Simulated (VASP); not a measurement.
# Converging a slab model of the (1 1 0) face of Rb (space group 229), part 4 of 4

Wanted: the error that each setting leaves in the work function or ionisation potential of the (1 1 0) face of Rb (space group 229).

VASP 6.6.1, plane waves and PAW; the level of theory is named at each step.

So far, highest filled level below the vacuum (eV): step 2 (the base run, PBEsol) 2.27; step 12 (a lower cutoff, ENCUT 280, PBEsol) 2.27; step 13 (another smearing width, SIGMA 0.02, PBEsol) 2.27; step 14 (another smearing width, SIGMA 0.4, PBEsol) 2.31; step 16 (another level, functional LDA, disp none) 2.40.

## (18) Another level, functional RPBE, disp none

This step: RPBE; plane waves and PAW (Rb_pv) (VASP 6.6.1).

Input file INCAR:

```
SYSTEM = Rb
PREC = Normal
ENCUT = 350
EDIFF = 1E-06
NELM = 120
ISMEAR = 0
SIGMA = 0.05
LREAL = .FALSE.
ALGO = Normal
GGA = RP
NBANDS = 20
LORBIT = 11
LWAVE = .FALSE.
LCHARG = .FALSE.
KPAR = 4
IDIPOL = 3
LDIPOL = .TRUE.
DIPOL = 0.5 0.5 0.5
LVHAR = .TRUE.
LVACPOTAV = .TRUE.
```

Input file POSCAR:

```
Rb
1.0
    4.8540723882      0.0000000000      0.0000000000
   -6.4720965176      4.5764633361      0.0000000000
    0.0000000000      0.0000000000     27.8900005257
Rb
4
Direct
    0.0000000000      0.0000000000      0.7131588440
    0.0000000000      0.5000000000      0.5710529480
    0.0000000000      0.0000000000      0.4289470520
    0.0000000000      0.5000000000      0.2868411560
```

Input file KPOINTS:

```
Automatic mesh
0
Gamma
9 9 1
0 0 0
```

The projector-augmented-wave data sets are Rb_pv (PBE family, release 64).

Run with:

```bash
mpirun -np 4 vasp_std
```

The program printed:

```text
[... set-up lines as in an earlier step ...]
 entering main loop
       N       E                     dE             d eps       ncg     rms          rms(c)
DAV:   1     0.421848489379E+02    0.42185E+02   -0.89009E+03  1424   0.695E+02
DAV:   2    -0.194266771509E+01   -0.44128E+02   -0.42788E+02  1108   0.120E+02
DAV:   3    -0.304095476644E+01   -0.10983E+01   -0.10780E+01  1264   0.151E+01
DAV:   4    -0.308117908151E+01   -0.40224E-01   -0.40105E-01  1288   0.200E+00
[...]
DAV:  17    -0.299671620162E+01   -0.65916E-05   -0.15136E-06   904   0.278E-03    0.488E-04
DAV:  18    -0.299672084614E+01   -0.46445E-05   -0.87985E-07   836   0.195E-03    0.342E-04
DAV:  19    -0.299672149304E+01   -0.64690E-06   -0.59888E-08   736   0.560E-04
 [... a notice as in an earlier step ...]

   1 F= -.29967215E+01 E0= -.29950310E+01  d E =-.338103E-02
```

Elapsed: 40 s, on 4 MPI ranks of AMD EPYC 7R43, shared host; peak memory 1.5 GiB.

OUTCAR, selected parts (step 18):

```text
  Total        0.7464229      0.6526965      0.6210658     -0.1325492      0.0000000      0.0000000
  in kB        1.9302377      1.6878626      1.6060661     -0.3427702      0.0000000      0.0000000
  external PRESSURE =       1.7413888 kB  Pullay stress =       0.0000000 kB

 POSITION                                       TOTAL-FORCE (eV/Angst)
 -----------------------------------------------------------------------------------
      0.00000      0.00000     19.89000         0.000000      0.000000      0.049862
     -3.23605      2.28823     15.92667         0.000000      0.000000      0.007045
      0.00000      0.00000     11.96333         0.000000      0.000000     -0.007045
     -3.23605      2.28823      8.00000         0.000000      0.000000     -0.049862
 -----------------------------------------------------------------------------------
    total drift:                               -0.000000      0.000000      0.000000

  FREE ENERGIE OF THE ION-ELECTRON SYSTEM (eV)
  ---------------------------------------------------
  free  energy   TOTEN  =        -2.9967214930 eV

  energy  without entropy=       -2.9933404665  energy(sigma->0) =       -2.99503098

[... 2 parts as in an earlier step ...]

[... 1 further part left out ...]
[key lines of the parts left out:]
E-fermi :  -1.3976
```

Against the base run its depth below the vacuum changes by -0.11 eV.

## (19) Another level, functional optB88-vdW, disp nonlocal

This step: optB88-vdW; plane waves and PAW (Rb_pv) (VASP 6.6.1).

Edit INCAR of step 18 so:

```diff
@@ -9,3 +9,8 @@
 ALGO = Normal
-GGA = RP
+GGA = BO
+AGGAC = 0
+LUSE_VDW = .TRUE.
+PARAM1 = 0.1833333333
+PARAM2 = 0.22
+LASPH = .TRUE.
 NBANDS = 20
```

POSCAR is that of step 18.

KPOINTS is that of step 18.

Run with:

```bash
mpirun -np 4 vasp_std
```

The program printed:

```text
[banner, memory and clock lines left out]
running    4 mpi-ranks, on    1 nodes
[...]
|                                                                             |
|               ----> ADVICE to this user running VASP <----                  |
|                                                                             |
|     You have switched on vdW-DFT.                                           |
|     This routine was written and supplied by Jiri Klimes. We recommend      |
|     that you carefully read and cite the following publications:            |
|       J. Klimes, D.R. Bowler, A. Michelides                                 |
|          J. Phys.: Cond Matt. 22 022201 (2010)                              |
|       J. Klimes, D.R. Bowler, A. Michelides                                 |
|          Phys. Rev. B. 83, 195131 (2011)                                    |
|     and references therein.                                                 |
|                                                                             |

 [... a notice as in an earlier step ...]

 LDA part: xc-table for (Slater+PW92), standard interpolation
 POSCAR, INCAR and KPOINTS ok, starting setup
[...]
entering main loop
       N       E                     dE             d eps       ncg     rms          rms(c)
DAV:   1     0.494174435219E+02    0.49417E+02   -0.88628E+03  1424   0.695E+02
DAV:   2     0.542909197085E+01   -0.43988E+02   -0.42714E+02  1112   0.120E+02
DAV:   3     0.434029063396E+01   -0.10888E+01   -0.10687E+01  1256   0.147E+01
DAV:   4     0.430003690179E+01   -0.40254E-01   -0.40136E-01  1296   0.195E+00
[...]
DAV:  20     0.440736629817E+01   -0.78347E-05   -0.18922E-05   848   0.477E-03    0.104E-04
DAV:  21     0.440736460975E+01   -0.16884E-05   -0.41693E-06   916   0.284E-03    0.605E-05
DAV:  22     0.440736413357E+01   -0.47618E-06   -0.98631E-07   816   0.235E-03
 [... a notice as in an earlier step ...]

   1 F= 0.44073641E+01 E0= 0.44088944E+01  d E =-.306056E-02
```

It took 3.5 min on 4 MPI ranks; peak memory 3.6 GiB; 14 min of CPU time.

OUTCAR, selected parts (step 19):

```text
  Total       -0.4946286     -0.5767600     -0.2799688     -0.1161514      0.0000000      0.0000000
  in kB       -1.2791016     -1.4914921     -0.7239947     -0.3003656      0.0000000      0.0000000
  external PRESSURE =      -1.1648628 kB  Pullay stress =       0.0000000 kB

 POSITION                                       TOTAL-FORCE (eV/Angst)
 -----------------------------------------------------------------------------------
      0.00000      0.00000     19.89000         0.000000      0.000000     -0.019440
     -3.23605      2.28823     15.92667         0.000000      0.000000     -0.003094
      0.00000      0.00000     11.96333         0.000000      0.000000      0.003094
     -3.23605      2.28823      8.00000         0.000000      0.000000      0.019440
 -----------------------------------------------------------------------------------
    total drift:                               -0.000000      0.000000      0.000000

  FREE ENERGIE OF THE ION-ELECTRON SYSTEM (eV)
  ---------------------------------------------------
  free  energy   TOTEN  =         4.4073641336 eV

  energy  without entropy=        4.4104246983  energy(sigma->0) =        4.40889442

[... 2 parts as in an earlier step ...]

[... 1 further part left out ...]
[key lines of the parts left out:]
E-fermi :  -1.6405
```

Against the base run its depth below the vacuum changes by +0.16 eV.

## (20) Another level, functional r2SCAN, disp none

This step: r2SCAN; plane waves and PAW (Rb_pv) (VASP 6.6.1).

Edit INCAR of step 19 so:

```diff
@@ -9,7 +9,3 @@
 ALGO = Normal
-GGA = BO
-AGGAC = 0
-LUSE_VDW = .TRUE.
-PARAM1 = 0.1833333333
-PARAM2 = 0.22
+METAGGA = R2SCAN
 LASPH = .TRUE.
```

POSCAR is that of step 19.

KPOINTS is that of step 19.

Run with:

```bash
mpirun -np 4 vasp_std
```

The program printed:

```text
[banner, memory and clock lines left out]
running    4 mpi-ranks, on    1 nodes
[...]
[... a notice as in an earlier step ...]

 LDA part: xc-table for (None), standard interpolation
 POSCAR, INCAR and KPOINTS ok, starting setup
[...]
entering main loop
       N       E                     dE             d eps       ncg     rms          rms(c)
DAV:   1    -0.111313475592E+02   -0.11131E+02   -0.90923E+03  1424   0.709E+02
DAV:   2    -0.573039170576E+02   -0.46173E+02   -0.44765E+02  1104   0.125E+02
DAV:   3    -0.584185349317E+02   -0.11146E+01   -0.10979E+01  1268   0.153E+01
DAV:   4    -0.584575824300E+02   -0.39047E-01   -0.38963E-01  1288   0.203E+00
[...]
DAV:  20    -0.553151236850E+02   -0.69803E-05   -0.17516E-06   840   0.343E-03    0.342E-04
DAV:  21    -0.553151247834E+02   -0.10984E-05   -0.28882E-07   852   0.195E-03    0.105E-04
DAV:  22    -0.553151248358E+02   -0.52433E-07   -0.88006E-08   720   0.153E-03
 [... a notice as in an earlier step ...]

   1 F= -.55315125E+02 E0= -.55313346E+02  d E =-.355798E-02
```

The job ended after 2.7 min (4 MPI ranks; peak memory 1.6 GiB; 11 min of CPU time).

OUTCAR, selected parts (step 20):

```text
  Total        0.3702158      0.2755032      0.2944761     -0.1339439      0.0000000      0.0000000
  in kB        0.9573721      0.7124468      0.7615106     -0.3463768      0.0000000      0.0000000
  external PRESSURE =       0.8104432 kB  Pullay stress =       0.0000000 kB

 POSITION                                       TOTAL-FORCE (eV/Angst)
 -----------------------------------------------------------------------------------
      0.00000      0.00000     19.89000         0.000000      0.000000      0.023468
     -3.23605      2.28823     15.92667         0.000000      0.000000      0.013189
      0.00000      0.00000     11.96333         0.000000      0.000000     -0.013189
     -3.23605      2.28823      8.00000         0.000000      0.000000     -0.023468
 -----------------------------------------------------------------------------------
    total drift:                               -0.000000      0.000000      0.000000

  FREE ENERGIE OF THE ION-ELECTRON SYSTEM (eV)
  ---------------------------------------------------
  free  energy   TOTEN  =       -55.3151248358 eV

  energy  without entropy=      -55.3115668607  energy(sigma->0) =      -55.31334585

[... 2 parts as in an earlier step ...]

[... 1 further part left out ...]
[key lines of the parts left out:]
E-fermi :  -1.4563
```

Against the base run its depth below the vacuum changes by -0.04 eV.

## (21) The series together

Times are for 4 MPI ranks of AMD EPYC 7R43, shared host. Results by setting:

| no. | functional | highest filled level below the vacuum (eV) | time | memory (GiB) |
| --- | --- | --- | --- | --- |
| 1 | LDA | 2.403 | 37 s | 1.3 |
| 2 | PBE | 2.248 | 41 s | 1.5 |
| 3 | RPBE | 2.161 | 40 s | 1.5 |
| 4 | optB88-vdW | 2.426 | 3.5 min | 3.6 |
| 5 | r2SCAN | 2.228 | 2.7 min | 1.6 |

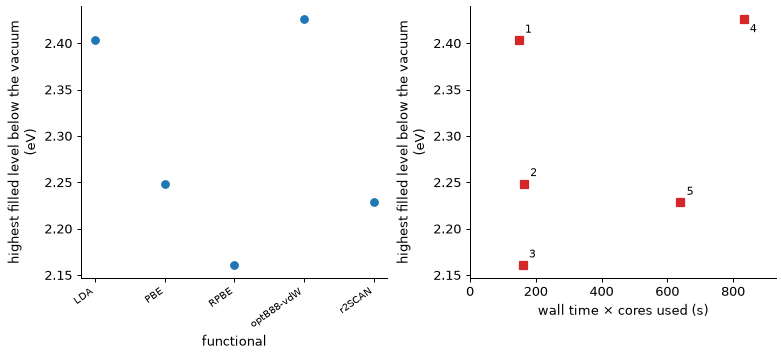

The series as plots; the last panel sets the first result against cost, with the runs numbered as in the table.

## (22) All runs together

This step: slab, study of settings, base PBEsol; plane waves and PAW (VASP 6.6.1).

This step runs nothing: it gathers the runs above.

This step gave:

- highest filled level below the vacuum: 2.270 eV

Energies of other functionals are not comparable and are left out. All runs:

| change from the base run | level below the vacuum (eV) | shift (eV) | energy change (meV/atom) | core seconds |
| --- | --- | --- | --- | --- |
| base | 2.27 | 0 | 0 | 168 |
| mesh 3 x 3 | 2.344 | 0.074 | -26.8 | 32.8 |
| mesh 6 x 6 | 2.351 | 0.081 | 6.6 | 116 |
| mesh 12 x 12 | 2.296 | 0.026 | 1.6 | 252 |
| vacuum 5 A | - | - | -58.4 | 68.8 |
| vacuum 8 A | - | - | -5.5 | 104 |
| vacuum 24 A | 2.276 | 0.006 | 0 | 240 |
| cutoff 210 eV | 2.271 | 0.001 | 0.6 | 77.6 |
| cutoff 280 eV | 2.27 | 0 | 0 | 124 |
| smearing 0.02 eV | 2.275 | 0.005 | 0 | 168 |
| smearing 0.4 eV | 2.307 | 0.037 | 0.5 | 176 |
| LDA | 2.403 | 0.133 | - | 148 |
| PBE | 2.248 | -0.022 | - | 164 |
| RPBE | 2.161 | -0.109 | - | 160 |
| optB88-vdW | 2.426 | 0.156 | - | 832 |
| r2SCAN | 2.228 | -0.042 | - | 640 |

## (23) What came out

```json
{"highest filled level below the vacuum": "2.27 eV"}
```

**Reading.** The base run puts the highest filled level 2.27 eV below the vacuum at the upper face. Among the meshes tried the largest shift is 0.08 eV (mesh 6 x 6, at 0.69 times the cost). The vacuum widths shift it by about 0.01 eV or less. The lower cutoffs shift it by about 0.01 eV or less. Among the smearing widths the largest shift is 0.04 eV (smearing 0.4 eV, at 1.0 times the cost). With vacuum 5 A and vacuum 8 A no flat vacuum forms, so no level is given there, and the line on vacuum widths holds for the others alone. The functionals span 0.27 eV, from RPBE to optB88-vdW. The program warns that it found no field-free region at its default tolerance, also in runs whose level could not be checked against a flat part of the potential; that adds doubt to those levels. The thickness of the slab was not varied, and the small cell can't reconstruct. Costs come from a shared host, and the base run also writes a finer density of states, so small ratios mean little. All runs hold the atoms as cut and share one family of PAW data sets, so relaxation and each functional's own lattice are left out. LASPH is on in the runs with optB88-vdW and r2SCAN and off in those with LDA, PBE, PBEsol and RPBE, so these rows differ in more than the functional.

[Lines on the potential files, build, host, timing and source positions are cut from VASP's logs without a mark.]

[Logs are printed without paths, hosts, clocks, repeated set-up lines and the standing remarks that a program may print on its own settings, such as how far it seeks lower states.]

[Hosts, paths, dates, database ids (printed as entryN), source tags and the programs' standing remarks are cut or masked in the printed files.]

[Runs that stopped without an error message from VASP are left out.]

[In band tables of VASP the shares of atoms and orbitals are scaled to a sum of 1 inside the atoms' spheres.]
